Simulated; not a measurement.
# V_B (−1) in a 54-atom cell of BP (F-43m)

One charge state (−1) of a vacancy in BP (F-43m), run in a cell of 54 host atoms with 1 B taken out.

Program: an electronic-structure code. Level of theory: plane-wave PAW DFT, r2SCAN; relaxation and single points of a defect supercell at fixed charge in a uniform background. Results are calculated unless marked as measured.

## 1. The starting structure

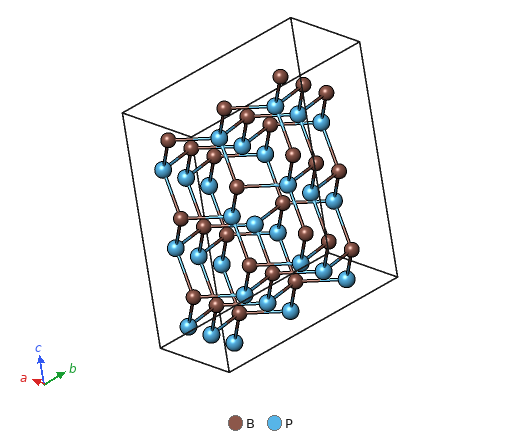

The starting structure, seen slightly off an axis (boron brown, phosphorus blue).

The cell holds 53 atoms: 26 B and 27 P. Cell: a = 9.623 Å, b = 9.623 Å, c = 9.623 Å, α = 60.0°, β = 60.0°, γ = 60.0°. It derives from BP (space group F-43m). Nearest the centre at fractional (0.667, 0.333, 0.667): P40 at 1.96 Å, P22 at 1.96 Å, P24 at 1.96 Å, P28 at 1.96 Å, B43 at 3.21 Å, B35 at 3.21 Å, B25 at 3.21 Å, B11 at 3.21 Å. The cell carries charge −1.

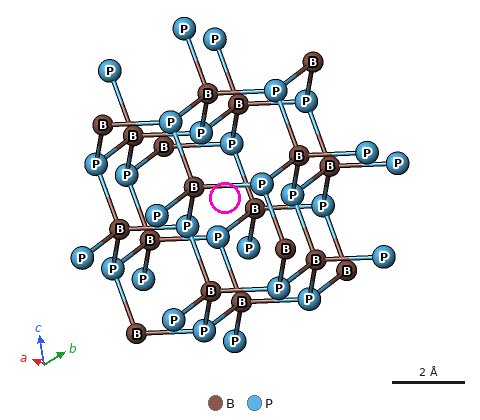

The atoms within 5 Å of the centre. A ring marks the centre wherever it is empty.

Known beforehand: the electronic dielectric constant, 9.31, and the static one, 9.42, computed on the host (DFPT, PBEsol, on the r2SCAN cell), and a cell off the functional's own equilibrium shifts the ionic part.

The cell's shortest repeat is 9.6 Å.

The run is spin-polarised, with the moment locked to 2 μB.

## 2. Geometry, r2SCAN

Random displacements of about 0.05 Å break the site symmetry at the start, so that the relaxation can reach a distorted minimum if there is one. Forces are taken on a 2×2×2 shifted mesh. The cell holds 1 electron more than the neutral one, with a uniform background that keeps it neutral on the whole. The moment is locked at 2 μB to get this spin state; other moments, where tried, are runs of their own.

qm1_M2.relax/input.yaml reads:

```yaml
crystal:
  lattice:
    - [0.0, 6.8048027, 6.8048027]
    - [6.8048027, 0.0, 6.8048027]
    - [6.8048027, 6.8048027, 0.0]
  atoms:
    - { symbol: B, position: [0.0, 0.0, 0.0] }
    - { symbol: P, position: [0.25, 0.25, 0.25] }
    - { symbol: B, position: [0.0, 0.0, 0.33333333] }
    - { symbol: P, position: [0.25, 0.25, 0.58333333] }
    - { symbol: B, position: [0.0, 0.0, 0.66666667] }
    - { symbol: P, position: [0.25, 0.25, 0.91666667] }
    - { symbol: B, position: [0.0, 0.33333333, 0.0] }
    - { symbol: P, position: [0.25, 0.58333333, 0.25] }
    - { symbol: B, position: [0.0, 0.33333333, 0.33333333] }
    - { symbol: P, position: [0.25, 0.58333333, 0.58333333] }
    - { symbol: B, position: [0.0, 0.33333333, 0.66666667] }
    - { symbol: P, position: [0.25, 0.58333333, 0.91666667] }
    - { symbol: B, position: [0.0, 0.66666667, 0.0] }
    - { symbol: P, position: [0.25, 0.91666667, 0.25] }
    - { symbol: B, position: [0.0, 0.66666667, 0.33333333] }
    - { symbol: P, position: [0.25, 0.91666667, 0.58333333] }
    - { symbol: B, position: [0.0, 0.66666667, 0.66666667] }
    - { symbol: P, position: [0.25, 0.91666667, 0.91666667] }
    - { symbol: B, position: [0.33333333, 0.0, 0.0] }
    - { symbol: P, position: [0.58333333, 0.25, 0.25] }
    - { symbol: B, position: [0.33333333, 0.0, 0.33333333] }
    - { symbol: P, position: [0.58333333, 0.25, 0.58333333] }
    - { symbol: B, position: [0.33333333, 0.0, 0.66666667] }
    - { symbol: P, position: [0.58333333, 0.25, 0.91666667] }
    - { symbol: B, position: [0.33333333, 0.33333333, 0.0] }
    - { symbol: P, position: [0.58333333, 0.58333333, 0.25] }
    - { symbol: B, position: [0.33333333, 0.33333333, 0.33333333] }
    - { symbol: P, position: [0.58333333, 0.58333333, 0.58333333] }
    - { symbol: B, position: [0.33333333, 0.33333333, 0.66666667] }
    - { symbol: P, position: [0.58333333, 0.58333333, 0.91666667] }
    - { symbol: B, position: [0.33333333, 0.66666667, 0.0] }
    - { symbol: P, position: [0.58333333, 0.91666667, 0.25] }
    - { symbol: B, position: [0.33333333, 0.66666667, 0.33333333] }
    - { symbol: P, position: [0.58333333, 0.91666667, 0.58333333] }
    - { symbol: B, position: [0.33333333, 0.66666667, 0.66666667] }
    - { symbol: P, position: [0.58333333, 0.91666667, 0.91666667] }
    - { symbol: B, position: [0.66666667, 0.0, 0.0] }
    - { symbol: P, position: [0.91666667, 0.25, 0.25] }
    - { symbol: B, position: [0.66666667, 0.0, 0.33333333] }
    - { symbol: P, position: [0.91666667, 0.25, 0.58333333] }
    - { symbol: B, position: [0.66666667, 0.0, 0.66666667] }
    - { symbol: P, position: [0.91666667, 0.25, 0.91666667] }
    - { symbol: B, position: [0.66666667, 0.33333333, 0.0] }
    - { symbol: P, position: [0.91666667, 0.58333333, 0.25] }
    - { symbol: B, position: [0.66666667, 0.33333333, 0.33333333] }
    - { symbol: P, position: [0.91666667, 0.58333333, 0.58333333] }
    - { symbol: P, position: [0.91666667, 0.58333333, 0.91666667] }
    - { symbol: B, position: [0.66666667, 0.66666667, 0.0] }
    - { symbol: P, position: [0.91666667, 0.91666667, 0.25] }
    - { symbol: B, position: [0.66666667, 0.66666667, 0.33333333] }
    - { symbol: P, position: [0.91666667, 0.91666667, 0.58333333] }
    - { symbol: B, position: [0.66666667, 0.66666667, 0.66666667] }
    - { symbol: P, position: [0.91666667, 0.91666667, 0.91666667] }
  host:
    repeats: [3, 3, 3]
    atoms:
      - { symbol: B, position: [0.0, 0.0, 0.0] }
      - { symbol: P, position: [0.75, 0.75, 0.75] }
total_charge: -1
basis:
  ecutwfc: 500
  xc_grid: 2
hamiltonian:
  xc: r2scan
kpoints:
  mp_grid: { grid: [2, 2, 2], shift: [0.5, 0.5, 0.5] }
magnetization:
  spin_polarized: true
  initial_magnetization: 2
  spin_locking: { lock_magnetization: hard }
scf:
  occupations: { method: fixed }
  max_iter: 80
output:
  forces: true
  charged_corrections:
    epsilon: 9.31
    static_epsilon: 9.42
    defect_position: [0.666667, 0.333333, 0.666667]
relax:
  f_tol: 0.02
  max_steps: 80
  random_displacement: { amplitude: 0.05, seed: 2557 }
checkpoint:
  write: "../qm1_M2.relax.run"
  compress: false
  write_wavefunctions: true
  write_every: 100000
```

On the command line:

```
dft run input.yaml --threads 4 --pin off --max-ram 7536MiB --backend cpu --events-out ev --progress --plain --runs-dir out
```

Numbers of over 12 decimals in the logs are rounded to 6 here.

What it wrote:

```text
[... repeated set-up lines and file paths are left out, and long positions are rounded to six places ...]
Warning: This run holds its total moment fixed (magnetization.spin_locking.lock_magnetization: hard) and mixes its density by anderson or broyden (scf.mixing.algorithm, typed or taken by auto). [...]
Engine: dft, aarch64-unknown-linux-gnu
Pseudopotentials: kind: paw
Pseudopotential: B, paw, valence charge 3, recommended cutoff 500 eV (meta_gga), B.paw
Pseudopotential: P, paw, valence charge 5, recommended cutoff 500 eV (meta_gga), P.paw
Functional definition: r2SCAN
  parameter k0 = 0.174
  parameter k1 = 0.065
  parameter a1 = 4.9479
  exchange = r2scan_x(k0 = k0, k1 = k1, a1 = a1)
  correlation = r2scan_c
Crystal: 53 atoms, lattice volume = 630.197 Å³
Basis set: ecut = 500 eV, 16049 PW (Γ), exchange–correlation on 144×144×144 points (8 copies of the dense FFT grid, shifted against one another)
Bands: 161, of which v1, the nominal top of the filled ones, is band 107 counted from 1 (106 counted from 0)
Symmetry: 1 space group operations
k-points: 4 of 8 (time reversal used)
Non-local potential: B, projectors of the file, l = 0: 2, l = 1: 2, l = 2: 1
Non-local potential: P, projectors of the file, l = 0: 2, l = 1: 2, l = 2: 2
PAW form: soft (Blöchl's): semilocal exchange-correlation on the pseudo side does not see the compensation charge
PAW frozen core: B, regenerated for the run's functional (the file was generated under x = pbe(κ = 0.804, μ = 0.219515), c = pbe(β = 0.066725))
PAW frozen core: P, regenerated for the run's functional (the file was generated under x = pbe(κ = 0.804, μ = 0.219515), c = pbe(β = 0.066725))
PAW one-centre angular grid: B, 302 points (default); XC on 160 Gauss nodes
PAW one-centre angular grid: P, 302 points (default); XC on 160 Gauss nodes
Initial density: superposition of atomic densities (chi_scale 0.1, normalization cell)
Starting moments: Σ|m| = 2 μB on 53 of 53 sites
Initial wavefunctions: pseudopotential atomic-orbital guess
Functional: x = r2scan, c = r2scan; τ floored in thin density (d = 2e-4 eV/Å³)
SCF iter   1: F=—  HF=-24588.438343 eV  |F-HF|=—  |Δ(HF+E_count)|=         —  Δρ=4.20e-2 (↑4.17e-2 ↓4.20e-2)  dr2=4.62e1  dr2_τ=1.35e0  dr2_m=1.15e-1  M=2.000 μB ∫|m|=2.004 μB  β_m=1.20  ethr=3.10e-3  ⟨swp⟩=6.0  Hψ=4580  notcnv=0  defer=392
preconditioner: auto → Resta (q_TF=auto, 2.279 Å⁻¹)  ε∞=4.5  [insulator: Δε(μ)=0.234 eV  Ē_g=11.573 eV  n_scr=136 (ndim 8)  ℏωp=21.6 eV  f_vac=0.000  ε∞_Penn≈4.5]
spin=Collinear: Resta preconditioning applied to the charge; magnetization (m = ρ↑ − ρ↓) channel mixes plain (no charge-response kernel on spin).
SCF iter   2: F=—  HF=-24582.269314 eV  |F-HF|=—  |Δ(HF+E_count)|=    6.17e0  Δρ=2.88e-2 (↑2.88e-2 ↓2.88e-2)  dr2=2.07e1  dr2_τ=3.63e-2  dr2_m=2.23e-3  M=2.000 μB ∫|m|=2.073 μB  β_m=1.20  ethr=3.10e-3  ⟨swp⟩=2.5  Hψ=2086  notcnv=0  defer=403  κ⁻¹=1.0e0(r=1)
SCF iter   3: F=—  HF=-24578.993644 eV  |F-HF|=—  |Δ(HF+E_count)|=    3.28e0  Δρ=1.01e-2 (↑9.96e-3 ↓1.01e-2)  dr2=2.27e0  dr2_τ=8.97e-3  dr2_m=2.70e-3  M=2.000 μB ∫|m|=2.121 μB  β_m=1.20  ethr=3.10e-3  ⟨swp⟩=2.0  Hψ=1815  notcnv=0  defer=404  κ⁻¹=5.9e-2(r=2)
SCF iter   4: F=—  HF=-24578.966141 eV  |F-HF|=—  |Δ(HF+E_count)|=   2.75e-2  Δρ=5.09e-3 (↑5.09e-3 ↓5.08e-3)  dr2=6.60e-1  dr2_τ=1.72e-3  dr2_m=3.19e-4  M=2.000 μB ∫|m|=2.102 μB  β_m=1.20  ethr=1.06e-3  ⟨swp⟩=2.5  Hψ=1511  notcnv=0  defer=414  κ⁻¹=7.3e-3(r=3)
SCF iter   5: F=—  HF=-24578.939370 eV  |F-HF|=—  |Δ(HF+E_count)|=   2.68e-2  Δρ=1.03e-3 (↑9.94e-4 ↓1.03e-3)  dr2=1.35e-2  dr2_τ=5.06e-4  dr2_m=7.45e-4  M=2.000 μB ∫|m|=2.082 μB  β_m=1.20  ethr=3.08e-4  ⟨swp⟩=2.5  Hψ=1871  notcnv=0  defer=414  κ⁻¹=2.5e-4(r=4)
SCF iter   6: F=—  HF=-24578.944348 eV  |F-HF|=—  |Δ(HF+E_count)|=   4.98e-3  Δρ=6.97e-4 (↑6.96e-4 ↓6.97e-4)  dr2=6.58e-3  dr2_τ=2.17e-4  dr2_m=2.22e-5  M=2.000 μB ∫|m|=2.085 μB  β_m=1.20  ethr=6.29e-6  ⟨swp⟩=3.2  Hψ=1727  notcnv=0  defer=416  κ⁻¹=1.1e-4(r=5)
SCF iter   7: F=—  HF=-24578.946661 eV  |F-HF|=—  |Δ(HF+E_count)|=   2.31e-3  Δρ=2.84e-4 (↑2.69e-4 ↓2.84e-4)  dr2=8.20e-4  dr2_τ=2.36e-5  dr2_m=4.82e-5  M=2.000 μB ∫|m|=2.081 μB  β_m=1.20  ethr=3.07e-6  ⟨swp⟩=2.5  Hψ=1870  notcnv=0  defer=416  κ⁻¹=2.2e-5(r=6)
SCF iter   8: F=—  HF=-24578.947481 eV  |F-HF|=—  |Δ(HF+E_count)|=   8.20e-4  Δρ=9.92e-5 (↑9.63e-5 ↓9.92e-5)  dr2=1.63e-4  dr2_τ=1.60e-6  dr2_m=1.07e-6  M=2.000 μB ∫|m|=2.079 μB  β_m=1.20  ethr=3.83e-7  ⟨swp⟩=2.9  Hψ=1762  notcnv=0  defer=416  κ⁻¹=3.9e-6(r=7)
SCF iter   9: F=—  HF=-24578.947537 eV  |F-HF|=—  |Δ(HF+E_count)|=   5.63e-5  Δρ=2.54e-5 (↑2.54e-5 ↓2.45e-5)  dr2=1.31e-5  dr2_τ=3.50e-7  dr2_m=5.92e-7  M=2.000 μB ∫|m|=2.081 μB  β_m=1.20  ethr=7.63e-8  ⟨swp⟩=2.6  Hψ=1658  notcnv=0  defer=416  κ⁻¹=8.8e-7(r=8)
SCF iter  10: F=-24578.947529 eV  HF=-24578.947533 eV  |F-HF|=3.76e-6  |Δ(HF+E_count)|=   4.31e-6  Δρ=1.09e-5 (↑1.09e-5 ↓1.01e-5)  dr2=1.51e-6  dr2_τ=1.29e-7  dr2_m=4.38e-8  M=2.000 μB ∫|m|=2.081 μB  ethr=4.67e-9  ⟨swp⟩=5.0  Hψ=3303  notcnv=0
SCF 1 converged in 10 iterations: F = -24578.947529 eV  dr2 = 1.51e-6
  greatest PAW one-centre occupation: 0.798 electrons in one spin orbital (limit 2), on the P atom at site 23 (counted from 0), in its partial waves of l = 0
relax step   1: F+E_penalty+E_count = -24578.94752940 eV  Δ(F+E_penalty+E_count) = +0.000e0 eV  max|allowed force component| = 1.608e0 eV/Å  Δτ_max = 0.0000 Å  (10 SCF iters, dr2 threshold 1.00e-5 eV, accepted)
[... the SCF cycles and remarks between the steps are left out from here to the last step ...]
relax step   2: F+E_penalty+E_count = -24580.05102153 eV  Δ(F+E_penalty+E_count) = -1.103e0 eV  max|allowed force component| = 7.522e-1 eV/Å  Δτ_max = 0.0679 Å  (7 SCF iters, dr2 threshold 1.00e-4 eV, accepted)
relax step   3: F+E_penalty+E_count = -24580.32441622 eV  Δ(F+E_penalty+E_count) = -2.734e-1 eV  max|allowed force component| = 3.165e-2 eV/Å  Δτ_max = 0.0422 Å  (6 SCF iters, dr2 threshold 3.54e-5 eV, accepted)
relax step   4: F+E_penalty+E_count = -24580.32441940 eV  Δ(F+E_penalty+E_count) = -3.185e-6 eV  max|allowed force component| = 3.165e-2 eV/Å  Δτ_max = 0.0000 Å  (6 SCF iters, accepted)
SCF iter   1: F=—  HF=-24580.324889 eV  |F-HF|=—  |Δ(HF+E_count)|=         —  Δρ=6.39e-5 (↑6.39e-5 ↓6.33e-5)  dr2=8.57e-5  dr2_τ=1.26e-5  dr2_m=1.98e-6  M=2.000 μB ∫|m|=2.086 μB  β_m=1.20  ethr=7.44e-7  ⟨swp⟩=5.0  Hψ=2578  notcnv=0  defer=416
SCF iter   2: F=—  HF=-24580.324712 eV  |F-HF|=—  |Δ(HF+E_count)|=   1.77e-4  Δρ=4.50e-5 (↑4.46e-5 ↓4.50e-5)  dr2=4.12e-5  dr2_τ=1.04e-7  dr2_m=7.53e-8  M=2.000 μB ∫|m|=2.086 μB  β_m=1.20  ethr=4.00e-8  ⟨swp⟩=2.6  Hψ=2050  notcnv=0  defer=416  κ⁻¹=1.0e0(r=1)
SCF iter   3: F=—  HF=-24580.324708 eV  |F-HF|=—  |Δ(HF+E_count)|=   3.88e-6  Δρ=2.30e-5 (↑2.30e-5 ↓2.30e-5)  dr2=9.34e-6  dr2_τ=3.20e-8  dr2_m=1.62e-8  M=2.000 μB ∫|m|=2.086 μB  β_m=1.20  ethr=1.93e-8  ⟨swp⟩=2.8  Hψ=1690  notcnv=0  defer=416  κ⁻¹=2.1e-1(r=2)
SCF iter   4: F=—  HF=-24580.324708 eV  |F-HF|=—  |Δ(HF+E_count)|=   7.24e-8  Δρ=6.62e-6 (↑6.60e-6 ↓6.62e-6)  dr2=8.86e-7  dr2_τ=3.39e-9  dr2_m=1.36e-8  M=2.000 μB ∫|m|=2.086 μB  β_m=1.20  ethr=4.37e-9  ⟨swp⟩=2.2  Hψ=1716  notcnv=0  defer=416  κ⁻¹=7.6e-3(r=3)
SCF iter   5: F=—  HF=-24580.324708 eV  |F-HF|=—  |Δ(HF+E_count)|=   1.72e-7  Δρ=2.84e-6 (↑2.84e-6 ↓2.70e-6)  dr2=1.45e-7  dr2_τ=1.57e-9  dr2_m=4.05e-9  M=2.000 μB ∫|m|=2.086 μB  β_m=1.20  ethr=4.14e-10  ⟨swp⟩=3.0  Hψ=1733  notcnv=0  defer=416  κ⁻¹=2.5e-3(r=4)
SCF iter   6: F=—  HF=-24580.324708 eV  |F-HF|=—  |Δ(HF+E_count)|=   4.09e-8  Δρ=1.31e-6 (↑1.31e-6 ↓1.27e-6)  dr2=3.12e-8  dr2_τ=2.56e-10  dr2_m=1.29e-9  M=2.000 μB ∫|m|=2.086 μB  β_m=1.20  ethr=4.67e-11  ⟨swp⟩=4.4  Hψ=3196  notcnv=0  κ⁻¹=7.4e-4(r=5)
SCF iter   7: F=-24580.324708 eV  HF=-24580.324708 eV  |F-HF|=1.26e-9  |Δ(HF+E_count)|=   1.49e-8  Δρ=6.31e-7 (↑6.08e-7 ↓6.31e-7)  dr2=9.61e-9  dr2_τ=4.49e-11  dr2_m=5.20e-11  M=2.000 μB ∫|m|=2.086 μB  ethr=1.46e-11  ⟨swp⟩=4.2  Hψ=3082  notcnv=0
SCF 5 converged in 7 iterations: F = -24580.324708 eV  dr2 = 9.61e-9
relax step   5: F+E_penalty+E_count = -24580.32470844 eV  Δ(F+E_penalty+E_count) = -2.890e-4 eV  max|allowed force component| = 7.512e-3 eV/Å  Δτ_max = 0.0036 Å  (7 SCF iters, accepted)
NSCF: frozen V_eff on 4 k-points
the band table was solved once a step of the walk had ended and its energy, with any forces and stress, was formed, with the checks that follow a solve (7583 applications of the Hamiltonian). They found nothing against the state; [...]
iter 1 solved again at ethr=4.50e-12 eV; its pass at ethr=3.10e-3 eV (dr2=9.63e-9 eV) is discarded
SCF iter   1: F=—  HF=-24580.324708 eV  |F-HF|=—  |Δ(HF+E_count)|=         —  Δρ=6.31e-7 (↑6.08e-7 ↓6.31e-7)  dr2=9.62e-9  dr2_τ=4.49e-11  dr2_m=5.22e-11  M=2.000 μB ∫|m|=2.086 μB  β_m=1.20  ethr=4.50e-12  ⟨swp⟩=1.0  Hψ=3600  notcnv=0
SCF iter   2: F=-24580.324708 eV  HF=-24580.324708 eV  |F-HF|=1.39e-9  |Δ(HF+E_count)|=   1.42e-9  Δρ=4.67e-7 (↑4.61e-7 ↓4.67e-7)  dr2=5.12e-9  dr2_τ=1.95e-11  dr2_m=4.05e-12  M=2.000 μB ∫|m|=2.086 μB  ethr=4.49e-12  ⟨swp⟩=3.0  Hψ=2189  notcnv=0
SCF 6 converged in 2 iterations: F = -24580.324708 eV  dr2 = 5.12e-9
NSCF: frozen V_eff on 4 k-points
the band table was solved once a step of the walk had ended and its energy, with any forces and stress, was formed, with the checks that follow a solve (4745 applications of the Hamiltonian). They found nothing against the state; [...]
SCF converged after 2 iterations
Stability not checked: this state was not tested for a lower state beside it, because the mixer in use, unlike msr1, does not test its closes by its own steps (another_mixer; see scf.mixing.algorithm and scf.lower_state_search)
Magnetization: 2.0000 μB (108.0000 up, 106.0000 down)
Absolute magnetization: 2.0881 μB (∫|ρ↑−ρ↓|, with the PAW one-centre terms)
Spin contamination: 0.0110 ħ² per cell (⟨S²⟩ above its minimum at these occupations)
Per-site moments (μB) at R_I (Å): [(-0.000128671, 0.810900), (0.023409, 0.810658), (-0.0001667, 0.810821), [... 50 left out ...]
Free energy (F): -24580.324708 eV
Harris-Foulkes:  -24580.324708 eV  (|F-HF|=1.39e-9)
Internal energy: -24580.324708 eV  (E = F + TS)
E sigma→0 (E₀):  -24580.324708 eV
Fermi energy:    9.628816 (↑ 9.626480, ↓ 9.628816) eV
--- Per-component energies (eV) ---
  E_band       = 489.449703
  E_kinetic    = 3239.904443
  E_local      = -1852.280054  (includes V_loc(G=0)·N_el)
  E_nonlocal   = 1185.928410
  E_hartree    = 477.940320
  E_xc         = -2434.436154
  E_vxc        = -2887.597744  (∫ρ·V_xc dr)
  E_paw        = -17628.057078  (= ΣΔE_a)
  E_vpaw       = -284.442304  (= ΣTr[D̂ρ^β])
  E_aug_tail   = -0.000025  (compensation charges beyond the density's cutoff)
  E_vtau       = 132.056412  (kinetic-family band-sum trace: ∫τ·v_τ [+ j·A + Jᵃ·Aᵃ] dr)
  E_ewald      = -7566.392339
  E_core_change = -2.932232  (= ΣΔE_core)
  E_smearing   = -0.000000  (= −TS)
  E_closure    = 0.000000  (closes the sum)
  E_deformation_potential = -16.042348  (in the stress; not in F)
  Σ components = -24580.324708   (vs F -24580.324708, Δ=0.00e0)
--- Forces (eV/Å), atoms counted from 1 ---
  atom   1  B      0.00109452     0.00013415     0.00111449
  atom   2  P      0.00365824    -0.00313586    -0.00235812
  [... 8 atoms left out ...]
  atom  11  B     -0.00451997    -0.00000227     0.00224314
  [... 10 atoms left out ...]
  atom  22  P     -0.00449684    -0.00752402    -0.00348172
  [... 1 atom left out ...]
  atom  24  P      0.00164900     0.00051370    -0.00166970
  atom  25  B     -0.00200063    -0.00109644     0.00321931
  [... 2 atoms left out ...]
  atom  28  P     -0.00072030     0.00015931    -0.00025249
  [... 6 atoms left out ...]
  atom  35  B     -0.00189225     0.00326431    -0.00309572
  [... 1 atom left out ...]
  atom  37  B      0.00211673    -0.00098406     0.00181680
  [... 2 atoms left out ...]
  atom  40  P      0.00611931    -0.00337093    -0.00382562
  [... 2 atoms left out ...]
  atom  43  B     -0.00097046    -0.00044013     0.00335513
  [... 8 atoms left out ...]
  atom  52  B     -0.00279017    -0.00228006    -0.00233671
  [... 1 atom left out ...]
  max |Σ_I F_I| component: 1.05e-3 eV/Å
--- Charged-cell corrections in eV (Makov–Payne, q = -1.000 e, ε = 9.420) ---
  F (periodic)     = -24580.324708  (uncorrected; the corrections below are reported, never added to it)
  E_corr1          = +0.257485  (monopole, q²α_M/2εL)
  F Makov-Payne    = -24580.067224  (F + E_corr1; no measured alignment; for a localised charge, not one spread in a band: unchecked)
  no potential alignment in this run, which stands beside a crystal: run the host's input off dft write-host-input, and read the two finished runs by dft place-levels (neither reads a slab, a wire or a sheet, whose cell leaves a vacuum)
--- Band table (eV; the first three rows and the last of 8) ---
  k-point 0 ↑: bands = ["-7.0739", "-6.0482", "-5.4183", "-5.4182", [... 153 left out ...] "15.3073", "15.3137", "15.6153", "15.6155"]
  k-point 1 ↑: bands = ["-6.7384", "-6.3821", "-6.0425", "-5.7323", [... 153 left out ...] "15.3888", "15.4520", "15.6025", "15.6723"]
  [... further k-points left out ...]
--- Relaxed structure (5 steps of the walk, 5 accepted, 0 SCFs on fresh bases) ---
  F+E_penalty+E_count = -24580.32470844 eV   max|allowed force component| = 7.512e-3 eV/Å
  atoms:
    - { symbol: B, position: [-0.000194, 0.000430, -8.137244328138192e-5] }
    - { symbol: P, position: [0.249831, 0.250462, 0.249876] }
    [... 8 atoms left out ...]
    - { symbol: B, position: [-0.000322, 0.332871, 0.666125] }
    [... 10 atoms left out ...]
    - { symbol: P, position: [0.583301, 0.250090, 0.583337] }
    [... 1 atom left out ...]
    - { symbol: P, position: [0.583753, 0.250621, 0.915686] }
    - { symbol: B, position: [0.335065, 0.332938, -0.000312] }
    [... 2 atoms left out ...]
    - { symbol: P, position: [0.583736, 0.582543, 0.583833] }
    [... 6 atoms left out ...]
    - { symbol: B, position: [0.335063, 0.666485, 0.666158] }
    [... 1 atom left out ...]
    - { symbol: B, position: [0.666072, 0.001931, -0.000324] }
    [... 2 atoms left out ...]
    - { symbol: P, position: [0.915769, 0.250565, 0.583772] }
    [... 2 atoms left out ...]
    - { symbol: B, position: [0.665956, 0.332843, -0.000160] }
    [... 8 atoms left out ...]
    - { symbol: B, position: [0.665984, 0.666607, 0.666111] }
    [... 1 atom left out ...]
```

Wall time 4.5 min (4 threads of Arm Neoverse V2, shared host); peak memory 3.3 GiB; 17 min of CPU time.

(Continued in part 2 of 2.)

[Logs are printed without paths, hosts, clocks, repeated set-up lines and the standing remarks that a program may print on its own settings, such as how far it seeks lower states.]

[Hosts, paths, dates, database ids (printed as entryN), source tags and the programs' standing remarks are cut or masked in the printed files.]

[A defect's name tells the site on which it was built; relaxed atoms can leave that site.]

[For some hosts the program warned that the k-mesh of the response run may be too coarse for force constants and the static dielectric constant; such warnings are not shown here.]
